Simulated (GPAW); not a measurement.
# FeHO2 (P2_1): the O K absorption edge, part 3 of 4

What does one-electron theory with a core hole give for the O K edge of FeHO2 (P2_1)?

GPAW 26.7.0; X-ray absorption from dipole matrix elements to empty bands, plane-wave PAW LDA+U.

So far. Step 4 (Spectrum without a core hole, O atom 5): Main maxima below 24 eV (height): 0.7 eV (1.39), 1.9 eV (1.93) and 11.6 eV (2.01). 

## Step 6: Spectrum with FCH, O atom 3

The holes are 5.0 Å apart. In GPAW the data set carries the hole's charge, so charge=0 means a charged cell and charge=-1 a neutral one. The excited electron is left out and a uniform background balances the charge. After the field has converged, empty bands are computed with the density fixed and the dipole matrix elements are summed.

File xas.py:

```python
import numpy as np
from ase import Atoms
from ase.parallel import parprint, paropen
from gpaw import GPAW, PW, FermiDirac, Mixer, MixerDif, setup_paths
from gpaw.test import gen
setup_paths.insert(0, '.')
gen('O', name='fch1s', xcname='LDA', corehole=(1, 0, 1), write_xml=True)
from gpaw.mpi import world
world.barrier()

atoms = Atoms('Fe4O8H4',
    cell=[[-3.05396815, 3.93189052, 0],
     [-3.05396815, -3.93189052, 0],
     [1.52762183, 0, 6.15132029]],
    scaled_positions=[[0.78729342, 0.53478827, 0.14513776],
     [0.28729342, 0.03478828, 0.14513776],
     [0.71521172, 0.96270658, 0.85486224],
     [0.21521173, 0.46270658, 0.85486224],
     [0.09086079, 0.83877319, 0.35895852],
     [0.59086079, 0.33877319, 0.35895852],
     [0.41122681, 0.65913921, 0.64104148],
     [0.91122681, 0.15913921, 0.64104148],
     [0.47909626, 0.22867987, 0.91600252],
     [0.97909625, 0.72867987, 0.91600252],
     [0.02132014, 0.27090375, 0.08399748],
     [0.52132013, 0.77090375, 0.08399748],
     [0.02128632, 0.96193246, 0.46552157],
     [0.52128633, 0.46193247, 0.46552157],
     [0.28806753, 0.72871368, 0.53447843],
     [0.78806754, 0.22871368, 0.53447843]],
    magmoms=[4.0, 4.0, -4.0, -4.0, 0.0, 0.0, 0.0, 0.0, 0.0, 0.0, 0.0, 0.0, 0.0, 0.0, 0.0, 0.0],
    pbc=True)
atoms.calc = calc = GPAW(legacy_gpaw=True, mode=PW(500, force_complex_dtype=True), xc='LDA', setups={'Fe': ':d,4', 4: 'fch1s'},
    kpts={'size': (3, 3, 2), 'gamma': True}, occupations=FermiDirac(0.02),
    charge=0, mixer=MixerDif(0.05, 8, 50), maxiter=150,
    convergence={'density': 0.0001, 'eigenstates': 1e-6}, txt='scf.txt')
energy = atoms.get_potential_energy() + calc.get_reference_energy()
ef = calc.get_fermi_level()
out = dict(energy=energy, fermi=ef, forces=atoms.get_forces().tolist(), magmoms=atoms.get_magnetic_moments().tolist())
parprint(f'all-electron energy {energy:.4f} eV, Fermi level {ef:.4f} eV')
ev = np.array([[calc.get_eigenvalues(k, s) for k in range(len(calc.get_ibz_k_points()))] for s in range(calc.get_number_of_spins())])
out['homo'], out['lumo'], out['counts'] = ev[ev < ef].max(), ev[ev > ef].min(), sorted(set((ev < ef).sum((0, 2)).tolist()))
out['filled'] = (ev[:, 0] < ef).sum(1).tolist()

from ase.units import Ha
from gpaw.xas import dipole_matrix_elements
nb = int(calc.get_number_of_electrons() / 2) + 111
top, nb = nb, nb + 8 + nb // 12
nscf = calc.fixed_density(kpts={'size': (3, 3, 3), 'gamma': True}, nbands=nb,
    convergence={'bands': top, 'eigenstates': 5e-3}, maxiter=60, txt='nscf.txt')
cell = atoms.cell.array
ops = [cell.T @ U.T @ np.linalg.inv(cell.T) for U in nscf.wfs.kd.symmetry.op_scc]
filled = [42, 42]  # bands filled in the ground state, by spin
E = np.arange(-6, 34, 0.1)
fwhm = np.interp(E, [4, 25], [0.9, 3.5])
Y, X, zero, highest = 0, 0, 1e9, 1e9
for spin in range(nscf.get_number_of_spins()):
    wfs = nscf.wfs
    mine = wfs.bd.get_slice()  # this rank's bands
    A = dipole_matrix_elements(wfs.setups[4])
    eps = np.zeros((wfs.kd.nibzkpts, nb))
    d = np.zeros((3, A.shape[1], wfs.kd.nibzkpts, nb), complex)
    for kpt in wfs.kpt_u:
        if kpt.s == spin and 4 in kpt.P_ani:
            eps[kpt.k, mine] = kpt.eps_n * Ha
            d[:, :, kpt.k, mine] = (kpt.weight * wfs.nspins / 2) ** 0.5 * np.inner(A, kpt.P_ani[4])
    world.sum(eps)
    world.sum(d)
    T = np.einsum('amkn,bmkn->abkn', d, d.conj()).real
    T = sum(np.einsum('ai,ijkn,bj->abkn', R, T, R) for R in ops) / len(ops)
    empty = np.ones_like(eps, bool) & (np.arange(nb) >= filled[spin])
    zero, highest = min(zero, eps[empty].min()), min(highest, eps[:, top - 1].min())
    lines = [(eps, T, empty)] if spin == 0 else lines + [(eps, T, empty)]
for eps, T, empty in lines:
    f = np.einsum('aakn->akn', T).reshape(3, -1)
    x = eps.ravel() - zero
    w = np.interp(x, E, fwhm) / 2.35482
    g = np.exp(-0.5 * ((E[:, None] - x) / w) ** 2) / (w * (2 * np.pi) ** 0.5)
    Y = Y + (f * empty.ravel()) @ g.T
    X = X + (f * ~empty.ravel()) @ g.T
out.update(E=E.round(2).tolist(), xas=Y.tolist(), xes=X.tolist(), zero=zero, valid=highest - zero, nk=len(eps), nb=nb)
for i in range(0, len(E), 10):
    parprint(f'{E[i]:7.2f}', *(f'{v:10.3e}' for v in Y[:, i]))
import json
with paropen('out.json', 'w') as f:
    json.dump(out, f)
```

Launch:

```
$ OMP_NUM_THREADS=1 mpirun -n 4 gpaw python xas.py
```

Numbers of over 12 decimals in the logs are rounded to 6 here.

What it wrote:

```text
Input parameters:
  convergence: {density: 0.0001,
                eigenstates: 1e-06}
  kpts: {gamma: True,
         size: (3, 3, 2)}
  maxiter: 150
  mixer: {backend: pulay,
          beta: 0.05,
          method: difference,
          nmaxold: 8,
          weight: 50}
  mode: {ecut: 500.0,
         force_complex_dtype: True,
         name: pw}
  occupations: {fixmagmom: False,
                name: fermi-dirac,
                width: 0.02}
  setups: {4: fch1s,
           Fe: :d,4}

Initialize ...

[... PAW data sets ...]

Reference energy: -153952.871137  # eV

Spin-polarized calculation.
Initial magnetic moment: 0.000000

[... convergence settings ...]
Symmetries present (total): 1
  [... symmetry matrices ...]

18 k-points: 3 x 3 x 2 Monkhorst-Pack grid + [0.000000,0.000000,1/4]
10 k-points in the irreducible part of the Brillouin zone
       k-points in crystal coordinates                weights
   0:     0.00000000    0.00000000    0.00000000          1/18
   1:     0.00000000    0.00000000    0.50000000          1/18
   2:     0.00000000    0.33333333    0.00000000          2/18
   3:     0.00000000    0.33333333    0.50000000          2/18
   4:     0.33333333   -0.33333333    0.00000000          2/18
   5:     0.33333333   -0.33333333    0.50000000          2/18
   6:     0.33333333    0.00000000    0.00000000          2/18
   7:     0.33333333    0.00000000    0.50000000          2/18
   8:     0.33333333    0.33333333    0.00000000          2/18
   9:     0.33333333    0.33333333    0.50000000          2/18

Wave functions: Plane wave expansion
  Cutoff energy: 500.000 eV
  Number of coefficients (min, max): 3716, 3764
  Pulay-stress correction: 0.000000 eV/Ang^3 (de/decut=0.000000)
  Using FFTW library
  Wavefunction extrapolation:
    Improved wavefunction reuse through dual PAW basis

Occupation numbers: Fermi-Dirac:
  width: 0.0200  # eV

Eigensolver
   Davidson(niter=2)

Densities:
  Coarse grid: 27*27*35 grid
  Fine grid: 54*54*70 grid
  Total Charge: 1.000000

Density mixing:
  Method: difference
  Backend: pulay
  Linear mixing parameter: 0.05
  old densities: 8
  Width of damping distribution: 1.1
  Damping of long wavelength oscillations: 50

[... Hamiltonian set-up ...]
Number of atoms: 16
Number of atomic orbitals: 72
Number of bands in calculation: 55
Number of valence electrons: 84
Bands to converge: occupied

... initialized

Initializing position-dependent things.

Density initialized from atomic densities
Creating initial wave functions:
  55 bands from LCAO basis set

          O       O
               O
         Fe    HFe
             O
             HO
            H
          FH      Fe
         O O    O

Atomic positions and initial magnetic moments

Positions:
   0 Fe    -3.815880    0.992823    0.892789    ( 0.0000,  0.0000,  4.0000)
   1 Fe    -0.761912    0.992823    0.892789    ( 0.0000,  0.0000,  4.0000)
   2 Fe    -3.818403   -0.973123    5.258531    ( 0.0000,  0.0000, -4.0000)
   3 Fe    -0.764435   -0.973123    5.258531    ( 0.0000,  0.0000, -4.0000)
   4 O     -2.290720   -2.940710    2.208069    ( 0.0000,  0.0000,  0.0000)
   5 O     -2.290720    0.991181    2.208069    ( 0.0000,  0.0000,  0.0000)
   6 O     -2.289595   -0.974764    3.943251    ( 0.0000,  0.0000,  0.0000)
[...]
13 H     -2.291578    0.233373    2.863572    ( 0.0000,  0.0000,  0.0000)
  14 H     -2.288737   -1.732572    3.287748    ( 0.0000,  0.0000,  0.0000)
  15 H     -2.288737    2.199318    3.287748    ( 0.0000,  0.0000,  0.0000)

Unit cell:
           periodic     x           y           z      points  spacing
  1. axis:    yes   -3.053968    3.931891    0.000000    27     0.1753
  2. axis:    yes   -3.053968   -3.931891    0.000000    27     0.1753
  3. axis:    yes    1.527622    0.000000    6.151320    35     0.1758

  Lengths:   4.978603   4.978603   6.338168
[...]
iter:  23  -142.096057c  -5.87  -3.98    +0.0000
iter:  24  -142.096057c  -6.26c -4.35c   +0.0000

Converged after 24 iterations.

Dipole moment: (-0.521109, -2.241089, -0.083751) |e|*Ang

Total magnetic moment: (0.000000, 0.000000, 0.000000)
Local magnetic moments:
   0 Fe ( 0.000000,  0.000000,  4.191410)
   1 Fe ( 0.000000,  0.000000,  4.191261)
   2 Fe ( 0.000000,  0.000000, -4.218336)
   3 Fe ( 0.000000,  0.000000, -4.218252)
   4 O  ( 0.000000,  0.000000, -0.097152)
   5 O  ( 0.000000,  0.000000,  0.119483)
   6 O  ( 0.000000,  0.000000, -0.108372)
   7 O  ( 0.000000,  0.000000, -0.096771)
   8 O  ( 0.000000,  0.000000,  0.035085)
   9 O  ( 0.000000,  0.000000,  0.015315)
  10 O  ( 0.000000,  0.000000,  0.027251)
  11 O  ( 0.000000,  0.000000,  0.027258)
  12 H  ( 0.000000,  0.000000,  0.012604)
  13 H  ( 0.000000,  0.000000,  0.003344)
  14 H  ( 0.000000,  0.000000, -0.003133)
  15 H  ( 0.000000,  0.000000, -0.002956)

Energy contributions relative to reference atoms: (reference = -153952.871137)

Kinetic:        +80.832358
Potential:      -95.041479
External:        +0.000000
XC:            -128.294010
Entropy (-ST):   -0.000000
Local:           +0.407073
SIC:             +0.000000
--------------------------
Free energy:   -142.096057
Extrapolated:  -142.096057

Spin contamination: 10.550262 electrons
Showing only first 2 kpts
                      Up                     Down
 Kpt  Band  Eigenvalues  Occupancy  Eigenvalues  Occupancy
  0    40      3.48996    1.00000      3.74043    1.00000
  0    41      4.07040    1.00000      4.19702    1.00000
  0    42      5.69996    0.00000      5.28700    0.00000
  0    43      5.90749    0.00000      5.49901    0.00000

  1    40      3.46083    1.00000      3.73106    1.00000
  1    41      4.06992    1.00000      4.19571    1.00000
  1    42      5.69802    0.00000      5.25838    0.00000
  1    43      5.90739    0.00000      5.49885    0.00000

Fermi level: 4.69994

Gap: 1.033 eV
Transition (v -> c):
  (s=1, k=0, n=41, [0.00, 0.00, 0.00]) -> (s=1, k=5, n=42, [0.33, -0.33, 0.50])
Direct/indirect transitions are different
Direct gap: 1.063 eV
Transition at: (s=1, k=1, n=41, [0.00, 0.00, 0.50])

Forces in eV/Ang:
  0 Fe    2.15236    0.04243   -1.88287
  1 Fe   -2.18354    0.05270   -1.89171
  2 Fe    0.09327   -0.14100   -0.07013
  3 Fe   -0.06404    0.09967   -0.04717
  4 O     0.00707    0.46185    0.39680
  5 O     0.00615    0.74216   -0.63003
  6 O    -0.00416   -0.21181   -0.31139
[...]
13 H     0.00539   -0.71288    0.64279
 14 H    -0.00476    0.87743    0.83190
 15 H    -0.00053   -0.80670   -0.56837
Scalar-relativistic atomic LDA calculation for O (Oxygen, Z=8)
Core hole in 1s state (1s occupation: 1.0)
300 radial gridpoints.
|------------------------------------------------|
|------------------------------------------------|
[... the atom generator's iteration count ...]

Energy contributions:
-------------------------
Kinetic:      +54.046737
XC:            -5.876031
Potential:   -102.458324
-------------------------
Total:        -54.287618

state      eigenvalue         ekin         rmax
-----------------------------------------------
1s^1.0 :   -21.731873    30.611423        0.127
2s^2.0 :    -1.594915     4.066245        0.801
2p^4.0 :    -1.067100     3.825706        0.682
-----------------------------------------------
(units: Bohr and Hartree)

Generating PAW setup
Kinetic energy of the core from tauc = 30.636371
Cutoffs:
rc(s)=1.300
rc(p)=1.130
rc(d)=1.170
rc(vbar)=1.300
rc(comp)=1.260
rc(nct)=1.300

Kinetic energy of the core states: 30.611423
Charge: 1.0
Core electrons: 1.0
Valence electrons: 6.0
Pseudo-core charge: 0.000198
Shape function alpha=6.299
Pseudo-electron charge 5.280306
state    eigenvalue         norm
--------------------------------
2s(2) :    -1.594915     1.065643
*s    :    -0.594915
2p(4) :    -1.067100     0.787205
*p    :    -0.067100
*d    :     0.000000
--------------------------------

Diagonalizing with gridspacing h=0.050

state   all-electron     PAW
-------------------------------
2s:      -1.594915    -1.596334
2p:      -1.067100    -1.073375
*d:                   -0.060686
*f:                   -0.013559
-------------------------------
all-electron energy -154094.9672 eV, Fermi level 4.6999 eV
  -6.00  4.069e-63  3.180e-60  1.171e-59
  -5.00  2.111e-46  7.363e-44  2.742e-43
  -4.00  1.941e-32  1.873e-30  6.884e-30
  -3.00  2.609e-21  5.641e-20  1.864e-19
  -2.00  4.414e-13  2.455e-12  5.603e-12
  -1.00  8.958e-08  2.054e-07  2.240e-07
  -0.00  2.613e-05  3.978e-05  2.683e-05
[...]
31.00  1.736e-04  1.641e-04  1.292e-04
  32.00  1.615e-04  1.760e-04  1.341e-04
  33.00  1.377e-04  1.675e-04  1.358e-04
```

The job ended after 2.2 min (4 MPI ranks of Intel Xeon Platinum 8375C at 2.90GHz (Ice Lake), shared host; peak memory 0.5 GiB).

The O K spectrum, O atom 3, full core hole (charged cell) (energy from the lowest empty level; intensity scaled to a mean of 1 over the first 20 eV; polarised curves are means over the symmetry-equivalent atoms):

| E (eV) | isotropic | ε ∥ x | ε ∥ y | ε ∥ z |
| --- | --- | --- | --- | --- |
| -2.0 | 0.00 | 0.00 | 0.00 | 0.00 |
| -0.5 | 0.04 | 0.03 | 0.05 | 0.04 |
| 1.0 | 0.64 | 0.92 | 0.27 | 0.73 |
| 2.5 | 0.11 | 0.13 | 0.09 | 0.12 |
| 4.0 | 0.27 | 0.26 | 0.32 | 0.23 |
| 5.5 | 0.96 | 0.97 | 0.99 | 0.93 |
| 7.0 | 2.17 | 2.16 | 2.24 | 2.11 |
| 8.5 | 2.75 | 1.97 | 3.20 | 3.06 |
| 10.0 | 2.35 | 1.42 | 2.61 | 3.01 |
| 11.5 | 1.20 | 0.78 | 1.29 | 1.53 |
| 13.0 | 0.70 | 0.53 | 0.73 | 0.85 |
| 14.5 | 0.54 | 0.50 | 0.62 | 0.51 |
| 16.0 | 0.50 | 0.82 | 0.33 | 0.35 |
| 17.5 | 0.42 | 0.70 | 0.25 | 0.32 |
| 19.0 | 0.41 | 0.38 | 0.43 | 0.42 |
| 20.5 | 0.51 | 0.41 | 0.66 | 0.47 |
| 22.0 | 0.59 | 0.64 | 0.60 | 0.54 |
| 23.5 | 0.62 | 0.77 | 0.54 | 0.55 |
| 25.0 | 0.62 | 0.77 | 0.56 | 0.52 |
| 26.5 | 0.61 | 0.79 | 0.54 | 0.51 |
| 28.0 | 0.73 | 0.97 | 0.63 | 0.60 |
| 29.5 | 0.99 | 1.23 | 0.92 | 0.81 |
| 31.0 | 1.19 | 1.33 | 1.26 | 0.99 |

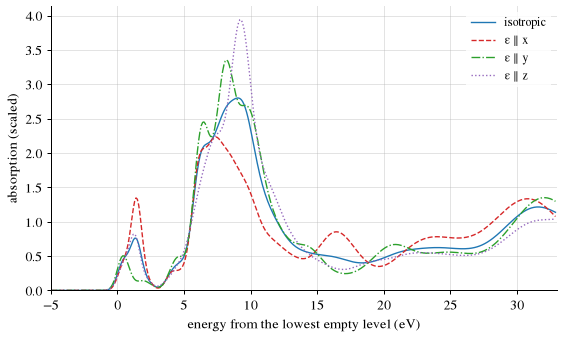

The O K edge, O atom 3, full core hole (charged cell): main maxima at 1.3 and 9.1 eV.

Main maxima below 24 eV (height): 1.3 eV (0.76) and 9.1 eV (2.80). 

The hole costs E(hole) − E(ground) = 520.54 eV, and the lowest empty level of the hole cell on the spectrum's mesh lies at 5.23 eV, which puts the zero at 525.78 eV.

## Step 7: Spectrum with FCH, O atom 5

The holes are 5.0 Å apart. The excited electron is left out and a uniform background balances the charge. After the field has converged, empty bands are computed with the density fixed and the dipole matrix elements are summed.

Edit xas.py of step 6 so:

```diff
@@ -32,3 +32,3 @@
     pbc=True)
-atoms.calc = calc = GPAW(legacy_gpaw=True, mode=PW(500, force_complex_dtype=True), xc='LDA', setups={'Fe': ':d,4', 4: 'fch1s'},
+atoms.calc = calc = GPAW(legacy_gpaw=True, mode=PW(500, force_complex_dtype=True), xc='LDA', setups={'Fe': ':d,4', 8: 'fch1s'},
     kpts={'size': (3, 3, 2), 'gamma': True}, occupations=FermiDirac(0.02),
@@ -59,3 +59,3 @@
     mine = wfs.bd.get_slice()  # this rank's bands
-    A = dipole_matrix_elements(wfs.setups[4])
+    A = dipole_matrix_elements(wfs.setups[8])
     eps = np.zeros((wfs.kd.nibzkpts, nb))
@@ -63,5 +63,5 @@
     for kpt in wfs.kpt_u:
-        if kpt.s == spin and 4 in kpt.P_ani:
+        if kpt.s == spin and 8 in kpt.P_ani:
             eps[kpt.k, mine] = kpt.eps_n * Ha
-            d[:, :, kpt.k, mine] = (kpt.weight * wfs.nspins / 2) ** 0.5 * np.inner(A, kpt.P_ani[4])
+            d[:, :, kpt.k, mine] = (kpt.weight * wfs.nspins / 2) ** 0.5 * np.inner(A, kpt.P_ani[8])
     world.sum(eps)
```

What it wrote:

```text
Input parameters:
  convergence: {density: 0.0001,
                eigenstates: 1e-06}
  kpts: {gamma: True,
         size: (3, 3, 2)}
  maxiter: 150
  mixer: {backend: pulay,
          beta: 0.05,
          method: difference,
          nmaxold: 8,
          weight: 50}
  mode: {ecut: 500.0,
         force_complex_dtype: True,
         name: pw}
  occupations: {fixmagmom: False,
                name: fermi-dirac,
[...]
2s:      -1.594915    -1.596334
2p:      -1.067100    -1.073375
*d:                   -0.060686
*f:                   -0.013559
-------------------------------
all-electron energy -154095.9116 eV, Fermi level 4.3108 eV
  -6.00  6.420e-63  3.740e-60  1.060e-59
  -5.00  4.449e-46  9.141e-44  2.675e-43
  -4.00  4.969e-32  2.512e-30  7.458e-30
  -3.00  7.059e-21  8.240e-20  2.345e-19
[...]
32.00  1.455e-04  1.565e-04  1.186e-04
  33.00  1.337e-04  1.456e-04  1.302e-04
[key lines of the parts left out:]
Converged after 32 iterations.
Dipole moment: (-0.170552, -1.643144, 0.029765) |e|*Ang
Free energy:   -143.040493
Fermi level: 4.31077
```

The job ended after 2.5 min (4 MPI ranks; peak memory 0.51 GiB).

The O K spectrum, O atom 5, full core hole (charged cell) (energy from the lowest empty level; intensity scaled to a mean of 1 over the first 20 eV; polarised curves are means over the symmetry-equivalent atoms):

| E (eV) | isotropic | ε ∥ x | ε ∥ y | ε ∥ z |
| --- | --- | --- | --- | --- |
| -2.0 | 0.00 | 0.00 | 0.00 | 0.00 |
| -0.5 | 0.08 | 0.07 | 0.06 | 0.10 |
| 1.0 | 1.14 | 1.19 | 0.88 | 1.35 |
| 2.5 | 0.37 | 0.26 | 0.69 | 0.16 |
| 4.0 | 0.12 | 0.12 | 0.13 | 0.11 |
| 5.5 | 0.44 | 0.36 | 0.34 | 0.62 |
| 7.0 | 1.51 | 1.47 | 1.48 | 1.60 |
| 8.5 | 2.13 | 1.92 | 2.61 | 1.87 |
| 10.0 | 2.34 | 2.57 | 2.74 | 1.70 |
| 11.5 | 1.54 | 1.49 | 1.67 | 1.47 |
| 13.0 | 0.99 | 0.96 | 1.02 | 0.98 |
| 14.5 | 0.68 | 0.52 | 0.85 | 0.66 |
| 16.0 | 0.64 | 0.61 | 0.65 | 0.65 |
| 17.5 | 0.52 | 0.51 | 0.54 | 0.52 |
| 19.0 | 0.49 | 0.31 | 0.58 | 0.57 |
| 20.5 | 0.52 | 0.36 | 0.48 | 0.71 |
| 22.0 | 0.50 | 0.48 | 0.35 | 0.67 |
| 23.5 | 0.47 | 0.50 | 0.33 | 0.57 |
| 25.0 | 0.57 | 0.62 | 0.44 | 0.63 |
| 26.5 | 0.70 | 0.78 | 0.56 | 0.75 |
| 28.0 | 0.85 | 1.02 | 0.72 | 0.81 |
| 29.5 | 1.04 | 1.35 | 0.99 | 0.79 |
| 31.0 | 1.13 | 1.33 | 1.21 | 0.85 |

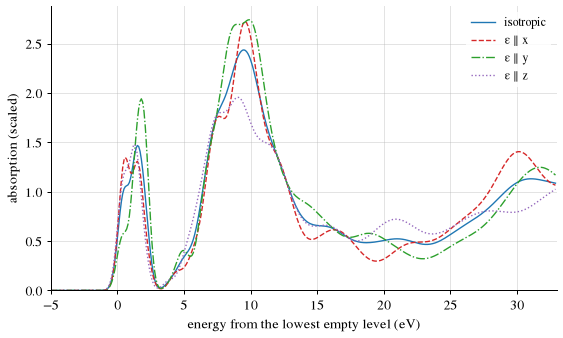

The O K edge, O atom 5, full core hole (charged cell): main maxima at 1.5 and 9.5 eV.

Main maxima below 24 eV (height): 1.5 eV (1.47) and 9.5 eV (2.44). 

The hole costs E(hole) − E(ground) = 519.60 eV, and the lowest empty level of the hole cell on the spectrum's mesh lies at 5.12 eV, which puts the zero at 524.72 eV.

(Continued in part 4 of 4.)

[Banner, clock and machine lines of the logs are left out without a mark of their own.]

[Logs are printed without paths, hosts, clocks, repeated set-up lines and the standing remarks that a program may print on its own settings, such as how far it seeks lower states.]

[Hosts, paths, dates, database ids (printed as entryN), source tags and the programs' standing remarks are cut or masked in the printed files.]

[Lists of maxima count a maximum above −3 eV only where it reaches 4 % of the highest in the window and stands out from its surroundings by 2 % of it (1.5 % where it reaches 55 %); shoulders and weaker maxima are passed over, and of the rest the first, up to two pre-edge ones and the few strongest are named.]
